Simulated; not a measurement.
**Cs2YCuBr6: densities and their changes**

Space group Fm-3m. The cell comes from a database of computed structures, not from a measurement.

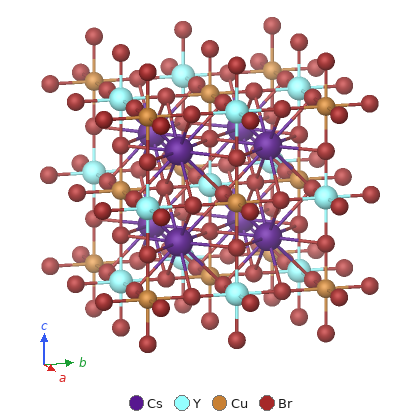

The conventional cell.

```
Cs Y Cu Br
1.0
    11.09293    0.00000    0.00000
     0.00000   11.09293    0.00000
     0.00000    0.00000   11.09293
Cs Y Cu Br
8 4 4 24
Direct
  0.75000 0.25000 0.25000
  0.25000 0.75000 0.25000
  0.25000 0.25000 0.75000
  0.75000 0.75000 0.75000
  0.25000 0.25000 0.25000
  0.75000 0.75000 0.25000
  0.75000 0.25000 0.75000
  0.25000 0.75000 0.75000
  0.50000 0.00000 0.00000
  0.00000 0.50000 0.00000
  0.00000 0.00000 0.50000
  0.50000 0.50000 0.50000
  0.00000 0.00000 0.00000
  0.50000 0.50000 0.00000
  0.50000 0.00000 0.50000
  0.00000 0.50000 0.50000
  0.24616 0.00000 0.00000
  0.74616 0.50000 0.00000
  0.74616 0.00000 0.50000
  0.24616 0.50000 0.50000
  0.00000 0.00000 0.24616
  0.50000 0.50000 0.24616
  0.50000 0.00000 0.74616
  0.00000 0.50000 0.74616
  0.75384 0.00000 0.00000
  0.25384 0.50000 0.00000
  0.25384 0.00000 0.50000
  0.75384 0.50000 0.50000
  0.00000 0.24616 0.00000
  0.50000 0.74616 0.00000
  0.50000 0.24616 0.50000
  0.00000 0.74616 0.50000
  0.50000 0.25384 0.00000
  0.00000 0.75384 0.00000
  0.00000 0.25384 0.50000
  0.50000 0.75384 0.50000
  0.50000 0.00000 0.25384
  0.00000 0.50000 0.25384
  0.00000 0.00000 0.75384
  0.50000 0.50000 0.75384
```

Method: DFT PBEsol, scalar-relativistic, plane waves, PAW.

Core electrons are frozen (PAW), so the maps are meaningful between the atoms, not at the nuclei.

### 1. Bonding charge

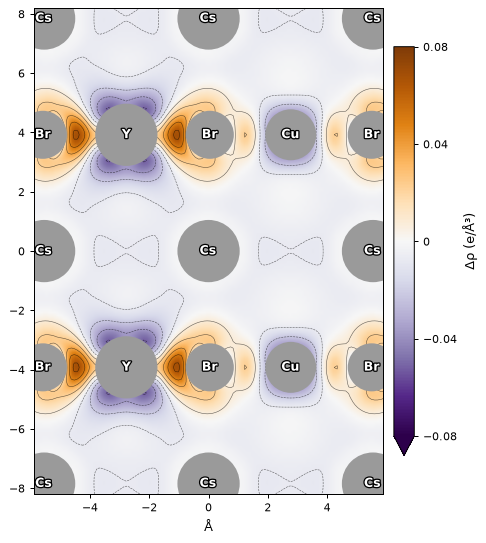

Deformation density (self-consistent density less superposed neutral spherical atoms): a map on the (101) plane of the conventional cell, with grey discs over the atomic cores. Cores are masked to 1.0 Å (Cs), 1.0 Å (Y), 0.9 Å (Cu) and 0.8 Å (Br).

Q: Read the map: where is density gained and where lost?

A: Br–Cu (2.73 Å): Δρ is +0.019 e/Å³ at the midpoint, so little or no bond charge builds up halfway.
- Br–Y (2.82 Å): Δρ is +0.05 e/Å³ at the midpoint.
- Over the whole cell, outside the masked cores, the largest gain, 0.07 e/Å³, lies 1.1 Å from a bromine nucleus and 1.7 Å from an yttrium one, and the largest loss lies at the edge of the masked core of Y.
- In all about 0.14 e an atom is rearranged against the free atoms.
- Bader charges: Cs +0.85, Y +1.96, Cu +0.57 and Br −0.70 e.

### 2. States by energy

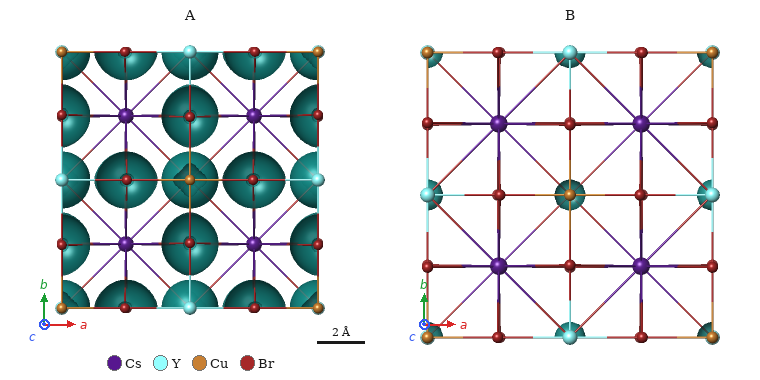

Cs2YCuBr6: densities of the states in two energy windows, as isosurfaces (each at a level of its own) in the conventional cell.

Q: The windows, about the valence-band maximum, are −5.2 to −1.4 eV and −0.6 to 0.0 eV. Which panel shows which?

A: Panel A: −5.2 to −1.4 eV, a separate group of bands, mainly Br 4p (90 %).
Panel B: −0.6 to 0.0 eV, the top of the valence band, mainly Cu 3d (90 %) and Br 4p (10 %).
The characters are Löwdin shares on a minimal set of atomic orbitals.

### 3. Another level of theory

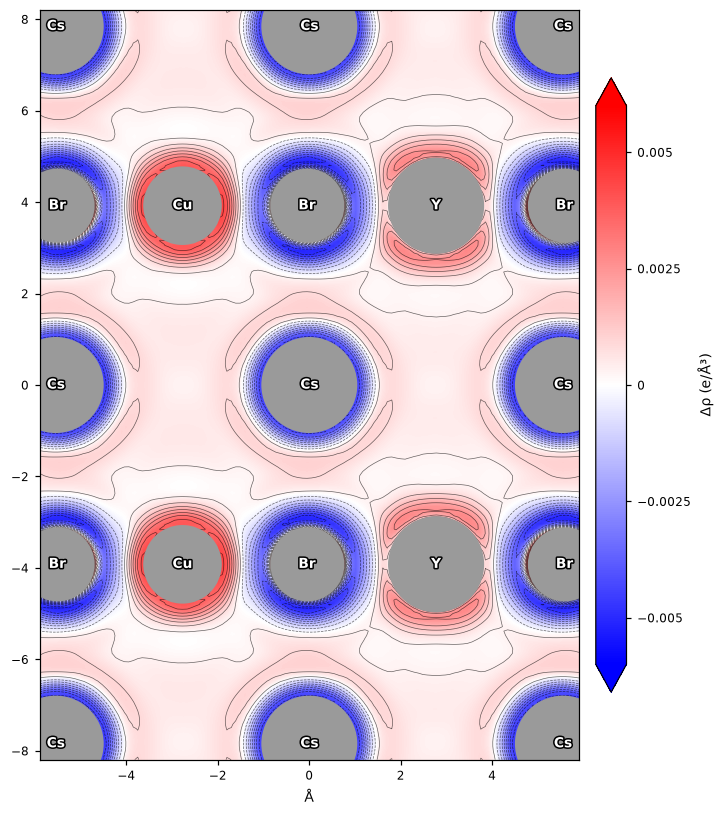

Cs2YCuBr6: difference of two self-consistent densities at the same geometry, ρ(LDA) − ρ(PBEsol), on the (101) plane of the conventional cell. Grey discs cover the cores, where the PAW densities can't be compared. Cores are masked to 1.0 Å (Cs), 1.0 Å (Y), 0.9 Å (Cu) and 0.8 Å (Br).

Both runs: unnamed code, scalar-relativistic, plane waves and PAW, same cutoff, k-points and PAW files (made with PBE).

Q: How does the change of level move the electrons?

A: Against PBEsol, and outside the masked cores, the largest gain lies at the edge of the masked core of Cu, and the largest loss, 0.005 e/Å³, lies 1.0 Å from a bromine nucleus.
- Bader charges are Cs +0.85, Y +1.96, Cu +0.57 and Br −0.70 e with PBEsol and Cs +0.84, Y +1.93, Cu +0.54 and Br −0.69 e with LDA.
- At this volume the pressure is −2 GPa with PBEsol and −3 GPa with LDA.
- The gap on the mesh is 1.97 eV with PBEsol and 1.92 eV with LDA.

Run times: 32 s (base cell), 5.6 s (state densities) and 30 s (LDA), on 2 threads of Arm Neoverse V2, on a shared host.
